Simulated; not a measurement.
# Fe on a Ti site in BaTiO3, part 2 of 2

A defect calculation: Fe on a Ti site in BaTiO3, supercell of 40 sites.

DFT PBE, scalar-relativistic, plane waves, PAW. The steps go on from the part before.

## 8. The log goes on: Fe on a Ti site (b), charge +0, atoms relaxed at the host's cell, started again with a moment of 2 muB

The COD entry's cell or inner coordinates are ideal or old and differ from later refinements, so a difference from it is no clean test against experiment.

The log, continued:

```text
  k-point 0 ↑: bands = ["-79.8555", "-46.6859", "-46.6773", "-46.6162", "-46.5748", "-46.5455", "-46.5443", "-46.4928", "-45.9041", "-45.8896", "-45.6880", "-23.0263", "-23.0181", "-22.9691", "-22.9447", "-22.9373", "-22.9331", "-22.9253", "-22.9224", "-22.8807", "-22.8784", "-22.8762", "-22.8737", "-22.8651", "-22.8635", "-22.8297", "-22.8288", "-22.7884", "-22.7869", "-22.7821", "-22.7788", "-22.7764", "-15.1060", "-15.0065", "-15.0028", "-14.9567", "-14.9514", "-14.9282", "-14.9256", "-14.8911", "-7.3891", "-7.2532", "-7.1065", "-6.9795", "-6.8991", "-6.8578", "-6.6955", "-6.6890", "-6.5490", "-6.4808", "-6.4741", "-6.4564", "-6.4256", "-6.4026", "-6.3963", "-6.3713", "-6.3667", "-6.3524", "-6.3134", "-6.3044", "-6.2165", "-6.1491", "-6.1468", "-6.1389", "-0.6236", "-0.5580", "-0.5560", "-0.5452", "-0.4631", "-0.4544", "-0.3506", "-0.3292", "-0.3073", "-0.3022", "-0.2789", "-0.2290", "-0.2244", "-0.1762", "-0.1757", "-0.1494", "-0.1456", "-0.1303", "-0.1246", "-0.0636", "-0.0358", "0.0112", "0.0143", "0.0536", "4.9258", "5.0003", "5.2854", "5.4769", "5.7543", "5.7851", "5.7976", "5.9376", "5.9487", "5.9709", "6.0124", "6.0985", "6.2245", "6.3199", "6.3880", "6.5260", "6.5308", "6.5436", "6.5576", "6.5839", "6.7424", "6.8016", "6.8046", "6.9414", "6.9596", "7.0020", "7.0374", "7.0415", "7.1266", "7.1541", "7.3199", "7.3380", "7.3453", "7.3664", "7.3911", "7.4002", "7.4180", "7.4947", "7.5546", "7.5635", "7.7353", "7.7571", "7.8925", "7.9146", "7.9397", "8.0013", "8.0211", "8.2221", "8.2618", "8.3033", "8.3125", "8.4834", "8.5908", "8.6102", "8.7542", "8.8424", "8.8556", "8.8605", "8.8878", "8.9307", "8.9396", "8.9635", "8.9663", "8.9827", "8.9912", "9.0212", "9.0307", "9.0373", "9.1208", "9.1464", "9.1502", "9.1866", "9.4180", "9.4604", "9.7721", "9.9334", "11.2269", "12.1157", "12.4940", "12.5103", "12.6876", "12.7120", "13.1574", "13.1628", "13.2361", "13.3053", "13.3942", "13.4744", "13.4849", "13.4909", "13.5145", "13.5194", "13.5475", "13.5610", "13.6151", "13.6605", "13.6779", "13.8626", "14.0938", "14.0984", "14.1985", "14.4035", "14.5596", "15.0913", "15.2006", "15.4951", "15.7034", "15.7169", "15.7869", "16.1727", "16.3136", "16.3339", "16.4047", "16.5873", "16.7608"]
  k-point 1 ↑: bands = ["-79.8555", "-46.6859", "-46.6773", "-46.6162", "-46.5748", "-46.5455", "-46.5443", "-46.4928", "-45.9041", "-45.8896", "-45.6880", "-23.0263", "-23.0181", "-22.9691", "-22.9447", "-22.9371", "-22.9329", "-22.9253", "-22.9223", "-22.8807", "-22.8784", "-22.8762", "-22.8738", "-22.8652", "-22.8635", "-22.8299", "-22.8288", "-22.7883", "-22.7868", "-22.7821", "-22.7788", "-22.7764", "-15.0647", "-15.0452", "-15.0003", "-14.9742", "-14.9603", "-14.9325", "-14.9060", "-14.8859", "-7.3672", "-7.1168", "-7.1041", "-7.0233", "-7.0000", "-6.9906", "-6.6595", "-6.5981", "-6.5314", "-6.4831", "-6.4604", "-6.4225", "-6.4063", "-6.3964", "-6.3909", "-6.3774", "-6.3724", "-6.3485", "-6.3049", "-6.2953", "-6.2711", "-6.2040", "-6.1640", "-6.1366", "-0.6741", "-0.6388", "-0.5552", "-0.5530", "-0.4658", "-0.4172", "-0.3032", "-0.2950", "-0.2646", "-0.2606", "-0.2555", "-0.2266", "-0.2199", "-0.1979", "-0.1455", "-0.1326", "-0.1152", "-0.0997", "-0.0871", "-0.0709", "-0.0647", "-0.0490", "-0.0209", "-0.0091", "4.8936", "5.0230", "5.4175", "5.4600", "5.6438", "5.7911", "5.8033", "5.9099", "5.9506", "5.9728", "6.1172", "6.2307", "6.2834", "6.3769", "6.4077", "6.5043", "6.5376", "6.5548", "6.6090", "6.6561", "6.6640", "6.7047", "6.7963", "6.8104", "6.8785", "6.9435", "6.9989", "7.1268", "7.1401", "7.1614", "7.1877", "7.2510", "7.2780", "7.2905", "7.3068", "7.3542", "7.3913", "7.4097", "7.6438", "7.6731", "7.7526", "7.8669", "7.9656", "7.9954", "8.0964", "8.1892", "8.2192", "8.2370", "8.2688", "8.3416", "8.3511", "8.3967", "8.4540", "8.5193", "8.5736", "8.6597", "8.6664", "8.7121", "8.7698", "8.7805", "8.8254", "8.8781", "8.9294", "9.0482", "9.0618", "9.0832", "9.0943", "9.1767", "9.2658", "9.2831", "9.3135", "9.3722", "9.4501", "9.4709", "9.4818", "9.8504", "11.1651", "12.4492", "12.5890", "12.6716", "12.7589", "12.8015", "12.8217", "12.8352", "12.9274", "13.2650", "13.2982", "13.4051", "13.4309", "13.4754", "13.4961", "13.5508", "13.5855", "13.6645", "13.6826", "13.7208", "13.7419", "13.8696", "14.1934", "14.1975", "14.3380", "14.6500", "14.7135", "15.0393", "15.4036", "15.5467", "15.6021", "15.7553", "16.0090", "16.0459", "16.0594", "16.3280", "16.3545", "16.4008", "16.7066"]
  k-point 2 ↑: bands = ["-79.8555", "-46.6859", "-46.6773", "-46.6162", "-46.5748", "-46.5455", "-46.5443", "-46.4928", "-45.9041", "-45.8896", "-45.6880", "-23.0263", "-23.0181", "-22.9691", "-22.9446", "-22.9372", "-22.9331", "-22.9252", "-22.9222", "-22.8807", "-22.8784", "-22.8762", "-22.8737", "-22.8651", "-22.8636", "-22.8297", "-22.8290", "-22.7884", "-22.7867", "-22.7821", "-22.7788", "-22.7764", "-15.0651", "-15.0445", "-15.0008", "-14.9743", "-14.9600", "-14.9324", "-14.9059", "-14.8860", "-7.3669", "-7.1164", "-7.1064", "-7.0205", "-7.0013", "-6.9912", "-6.6568", "-6.6023", "-6.5259", "-6.4806", "-6.4643", "-6.4215", "-6.4044", "-6.3996", "-6.3868", "-6.3795", "-6.3771", "-6.3527", "-6.3031", "-6.2920", "-6.2708", "-6.2019", "-6.1664", "-6.1364", "-0.6732", "-0.6389", "-0.5549", "-0.5528", "-0.4672", "-0.4181", "-0.3031", "-0.2949", "-0.2641", "-0.2600", "-0.2558", "-0.2270", "-0.2203", "-0.1980", "-0.1459", "-0.1324", "-0.1144", "-0.0998", "-0.0863", "-0.0706", "-0.0645", "-0.0494", "-0.0211", "-0.0095", "4.8902", "5.0256", "5.4178", "5.4592", "5.6469", "5.7887", "5.8140", "5.8939", "5.9524", "5.9704", "6.1189", "6.2329", "6.2785", "6.3768", "6.4084", "6.5074", "6.5415", "6.5561", "6.6066", "6.6581", "6.6705", "6.7010", "6.7936", "6.8073", "6.8777", "6.9462", "6.9962", "7.1333", "7.1389", "7.1692", "7.1911", "7.2512", "7.2769", "7.2894", "7.3050", "7.3549", "7.3904", "7.4118", "7.6418", "7.6763", "7.7488", "7.8660", "7.9666", "7.9945", "8.0975", "8.1865", "8.2156", "8.2366", "8.2669", "8.3440", "8.3481", "8.3941", "8.4529", "8.5156", "8.5692", "8.6598", "8.6670", "8.7151", "8.7707", "8.7743", "8.8257", "8.8779", "8.9371", "9.0498", "9.0625", "9.0789", "9.0933", "9.1781", "9.2678", "9.2866", "9.3131", "9.3738", "9.4439", "9.4698", "9.4846", "9.8545", "11.1660", "12.4501", "12.5913", "12.6779", "12.7606", "12.8049", "12.8248", "12.8355", "12.9143", "13.2664", "13.2871", "13.4058", "13.4314", "13.4736", "13.4959", "13.5533", "13.5842", "13.6688", "13.6789", "13.7214", "13.7439", "13.8722", "14.1947", "14.2038", "14.3347", "14.6465", "14.7070", "15.0339", "15.4046", "15.5456", "15.6024", "15.7595", "16.0119", "16.0521", "16.0609", "16.3311", "16.3601", "16.3932", "16.7003"]
  k-point 7 ↓: bands = ["-76.1648", "-46.6805", "-46.6715", "-46.6151", "-46.5739", "-46.5421", "-46.5406", "-46.4642", "-42.5023", "-42.4740", "-41.7112", "-23.0192", "-23.0105", "-22.9643", "-22.9367", "-22.9304", "-22.9286", "-22.9264", "-22.9220", "-22.8764", "-22.8744", "-22.8732", "-22.8698", "-22.8641", "-22.8626", "-22.8277", "-22.8267", "-22.7867", "-22.7850", "-22.7644", "-22.7549", "-22.7320", "-15.0581", "-15.0264", "-15.0004", "-14.9682", "-14.9650", "-14.9349", "-14.9170", "-14.8886", "-7.1742", "-7.0692", "-6.9717", "-6.9531", "-6.9426", "-6.8959", "-6.6943", "-6.6361", "-6.4739", "-6.4638", "-6.4388", "-6.4227", "-6.4045", "-6.3693", "-6.3581", "-6.3402", "-6.3366", "-6.2909", "-6.2605", "-6.2472", "-6.2237", "-6.1907", "-6.1873", "-5.9354", "-0.6553", "-0.6201", "-0.6042", "-0.5660", "-0.3538", "-0.3309", "-0.3189", "-0.3059", "-0.2953", "-0.2794", "-0.2641", "-0.2603", "-0.2458", "-0.2403", "-0.2370", "-0.2200", "-0.2098", "-0.1837", "0.0053", "0.0111", "0.0200", "0.0313", "0.0431", "0.0703", "5.3421", "5.6440", "5.7251", "5.8789", "5.8934", "5.9254", "6.1918", "6.2505", "6.3917", "6.4038", "6.4175", "6.4497", "6.4627", "6.4650", "6.5327", "6.6204", "6.7624", "6.8138", "6.8644", "6.9061", "6.9301", "6.9436", "6.9443", "7.0145", "7.0857", "7.0937", "7.1424", "7.1781", "7.1950", "7.2112", "7.2411", "7.2546", "7.2753", "7.3383", "7.4072", "7.4367", "7.4734", "7.5175", "7.5437", "7.6461", "7.6644", "7.6965", "7.7609", "7.8286", "7.8415", "7.8582", "8.1335", "8.3207", "8.5108", "8.5313", "8.5381", "8.5929", "8.6744", "8.7195", "8.7449", "8.7692", "8.7865", "8.8556", "8.8656", "8.8916", "8.9859", "8.9915", "8.9937", "9.0465", "9.0809", "9.1127", "9.1302", "9.1461", "9.2299", "9.2632", "9.5259", "9.6918", "11.2482", "11.2741", "11.2880", "12.3727", "12.4306", "12.5409", "12.7385", "12.9117", "12.9489", "12.9764", "12.9860", "13.0369", "13.0454", "13.1761", "13.2286", "13.3018", "13.3048", "13.3681", "13.3715", "13.4500", "13.4660", "13.5425", "13.6174", "13.6903", "13.7110", "13.8090", "14.5345", "14.8954", "14.9795", "15.0142", "15.1582", "15.2724", "15.3707", "15.6352", "15.6533", "15.7515", "15.8471", "15.8549", "16.0167", "16.3586", "16.3827", "16.4840", "16.5563"]
--- Relaxed structure (2 steps of the walk, 2 accepted, 0 SCFs on fresh bases) ---
  F+E_penalty+E_count = -83251.57846404 eV   max|allowed force component| = 2.392e-2 eV/Å
  atoms:
    - { symbol: Ba, position: [0.7452458829000004, 0.49474041270000013, 0.0022907154000000006] }
    - { symbol: Ba, position: [0.25155945570000016, 0.49627351580000006, -0.0018345296000000005] }
    - { symbol: Ba, position: [0.5024962572, -0.0006883730000000002, -0.0008805415000000002] }
    - { symbol: Ba, position: [0.9900735013000003, 0.0022701553, 0.0019392598000000003] }
    - { symbol: Ba, position: [0.4987019681000002, 0.4948661778000001, 0.49478919290000006] }
    - { symbol: Ba, position: [1.0000935283000003, 0.4974300920000001, 0.4972428059000001] }
    - { symbol: Ba, position: [0.7452055190000002, 0.0027055820000000006, 0.4945833119000001] }
    - { symbol: Ba, position: [0.25128431230000003, -0.0015012179000000003, 0.49597365550000005] }
    - { symbol: Fe, position: [0.48412456710000007, 0.24948902520000005, 0.24880458770000005] }
    - { symbol: Ti, position: [1.0125720428000002, 0.23911813460000006, 0.23851877330000004] }
    - { symbol: Ti, position: [0.24024526470000007, 0.7464001669000001, 0.24370449710000006] }
    - { symbol: Ti, position: [0.7460954380000002, 0.7375551845000001, 0.24474605390000004] }
    - { symbol: Ti, position: [0.24062875750000012, 0.24394249310000002, 0.7456146340000002] }
    - { symbol: Ti, position: [0.7460828823, 0.24500844630000004, 0.7376120530000001] }
    - { symbol: Ti, position: [0.4925667272000003, 0.7447343240000002, 0.7442119927000003] }
    - { symbol: Ti, position: [0.9922523620000003, 0.7442645001000001, 0.7439462388000001] }
    - { symbol: O, position: [0.2405635283000001, 0.25423142160000006, 0.25424963250000004] }
    - { symbol: O, position: [0.7821271952000002, 0.25299383250000007, 0.2529065971] }
    - { symbol: O, position: [0.01611209839999994, 0.7534197224000001, 0.2508537089000001] }
    - { symbol: O, position: [0.5196705778000001, 0.7487838330000001, 0.25117489600000004] }
    - { symbol: O, position: [0.01614585709999994, 0.25101500630000007, 0.7533231034000001] }
    - { symbol: O, position: [0.5196042935000003, 0.25137086110000006, 0.7488872581000001] }
    - { symbol: O, position: [0.2709332601000001, 0.7511128073000001, 0.7508375901000001] }
    - { symbol: O, position: [0.7690676235000001, 0.7518509572000002, 0.7516483748000001] }
    - { symbol: O, position: [0.3769274452000001, 0.4972803053000001, 0.25461338210000006] }
    - { symbol: O, position: [0.8802418836000003, 0.5083982672000001, 0.250945003] }
    - { symbol: O, position: [0.1365213421, -0.002870839500000001, 0.2508392353000001] }
    - { symbol: O, position: [0.6152904757000001, 0.021073959600000004, 0.25493657690000004] }
    - { symbol: O, position: [0.1312876324000002, 0.5045480228000001, 0.7526805806000001] }
    - { symbol: O, position: [0.6324960447000001, 0.5032555049, 0.7540773727000001] }
    - { symbol: O, position: [0.3822367772000001, 0.005031813500000001, 0.7508400351000001] }
    - { symbol: O, position: [0.8802414312000002, 0.0059623924000000005, 0.7558111317000001] }
    - { symbol: O, position: [0.3767395618, 0.25478331660000003, 0.49839226610000004] }
    - { symbol: O, position: [0.8802397166000002, 0.25109531590000006, 0.5084032349] }
    - { symbol: O, position: [0.13166031820000001, 0.7523112079000002, 0.5041668122000001] }
    - { symbol: O, position: [0.6324219720000002, 0.7546632051000001, 0.5028252074] }
    - { symbol: O, position: [0.13645363469999994, 0.25097315060000003, 0.9975008953000002] }
    - { symbol: O, position: [0.6163036512000001, 0.25494996010000004, 1.0199235218000002] }
    - { symbol: O, position: [0.38238819589999984, 0.7504691321000001, 1.0050369276] }
    - { symbol: O, position: [0.8798921605000003, 0.7562537074000001, 1.0061872287000002] }
--- Löwdin populations: 40 sites ---
  site symbol       q [e]    m [muB]
     0     Ba      8.2344     0.0016
     1     Ba      8.2340     0.0013
     2     Ba      8.2349     0.0017
     3     Ba      8.2347     0.0025
     4     Ba      8.2345     0.0009
     5     Ba      8.2330     0.0010
     6     Ba      8.2344     0.0015
     7     Ba      8.2340     0.0013
     8     Fe     14.6847     2.9856
     9     Ti     10.8074     0.0278
    10     Ti     10.8053     0.0066
    11     Ti     10.8236     0.0042
    12     Ti     10.8057     0.0070
    13     Ti     10.8233     0.0046
    14     Ti     10.7992     0.0017
    15     Ti     10.8036     0.0015
    16      O      6.9815     0.2749
    17      O      6.9005     0.0508
    18      O      6.8546     0.0051
    19      O      6.8705     0.0066
    20      O      6.8554     0.0050
    21      O      6.8709     0.0068
    22      O      6.8380     0.0004
    23      O      6.8428     0.0003
    24      O      6.9046     0.0738
    25      O      6.8204    -0.0004
    26      O      6.8486     0.0004
    27      O      6.8780     0.2118
    28      O      6.8717    -0.0006
    29      O      6.8787    -0.0010
    30      O      6.8629     0.0022
    31      O      6.8803     0.0029
    32      O      6.9032     0.0674
    33      O      6.8220    -0.0002
    34      O      6.8714    -0.0006
    35      O      6.8781    -0.0011
    36      O      6.8482     0.0007
    37      O      6.8808     0.2102
    38      O      6.8624     0.0025
    39      O      6.8794     0.0030
  spilling = 0.008854 (of n_electrons = 324.000000)
```

It took 72 s on 8 threads of Arm Neoverse V1, shared host; peak memory 4.5 GiB.

The steps of the relaxation:

| step | energy from step 1 (eV/cell) | largest force component (eV/Å) |
| --- | --- | --- |
| 1 | 0.0000 | 0.0239 |
| 2 | 0.0000 | 0.0239 |

Step 1 is the start. Step 2 solves the same geometry again.

Total moment 4.00 μB. The largest moments inside atomic spheres (μB): Fe9 (2.81).

The maps below use the cell's axes, with the origin moved to put the defect at the centre.

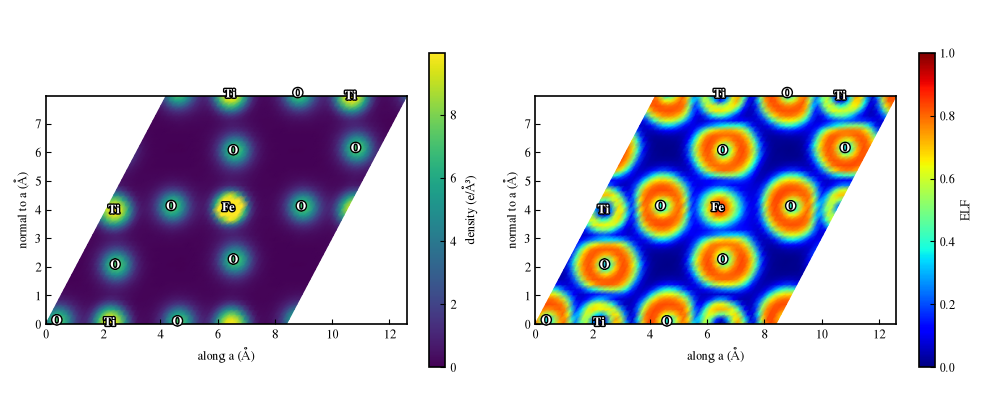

Density (left) and ELF (right) in a lattice plane of the grid's cell (edges 8.40 and 9.01 Å, at 0.500 of the third edge), which holds Fe and Ti and O. Only atoms in the plane are labelled; the density scale stops at 9.96 e/Å³. Both are smooth fields of the valence electrons: close to the nuclei they are not physical.

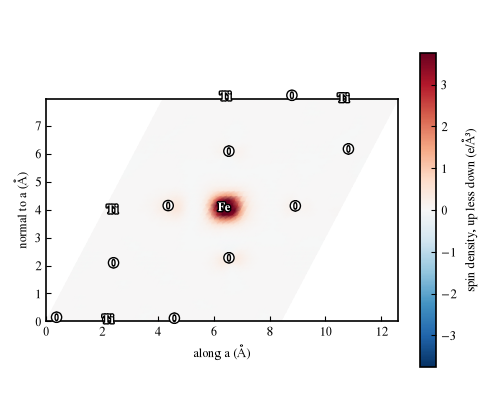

Spin density in a lattice plane of the grid's cell (edges 8.40 and 9.01 Å, at 0.500 of the third edge), which holds Fe and Ti and O.

Outside the cores ELF peaks at 0.85 beside O, off the lines to its neighbours, 0.7 Å from O; 0.84 in the shell around O, 0.7 Å from O.

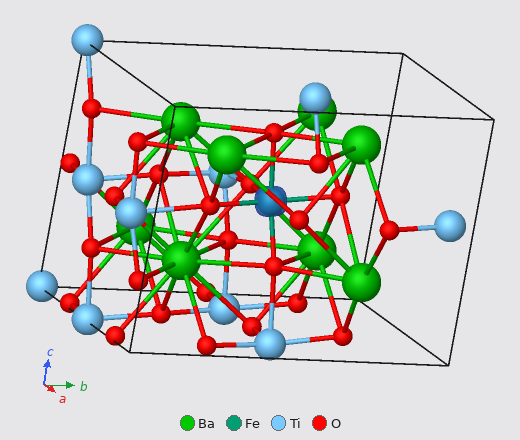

Surfaces of spin density at ±1.870 e/Å³ (blue: more up, orange: more down), with the defect at the middle of the cell.

Both starts end within 3 meV of each other, with 4.00 and 4.00 μB.

## 9. Energies of the defect

| charge | E(defect cell) - E(host) (eV) | formation energy (eV) | moment over the host's (μB) | largest move (Å) | neighbours |
| --- | --- | --- | --- | --- | --- |
| 0 | -1974.635 | 6.18 | 4.00 | 0.22 | 2 O at 1.83 Å, 1 O at 1.98 Å, 2 O at 2.00 Å, 1 O at 2.54 Å |

Atoms are taken from and returned to the elements' standard states: Ti -2499.667 eV, Fe -4480.485 eV an atom at this level.

## 10. Results

What follows sums up all 2 parts.

| quantity | value |
| --- | --- |
| formation energy, neutral | 6.18 eV |
| moment, neutral | 4.00 μB |
| nearest atoms after relaxation, one image of each, neutral | 2 O at 1.83 Å, 1 O at 1.98 Å, 2 O at 2.00 Å, 1 O at 2.54 Å |

In words: The neutral defect costs 6.18 eV against the elements. The neutral defect changes the cell's moment by 4.00 μB. With 40 host sites the defect feels its images, so energies are good to tenths of an eV at best. Other minima may exist.
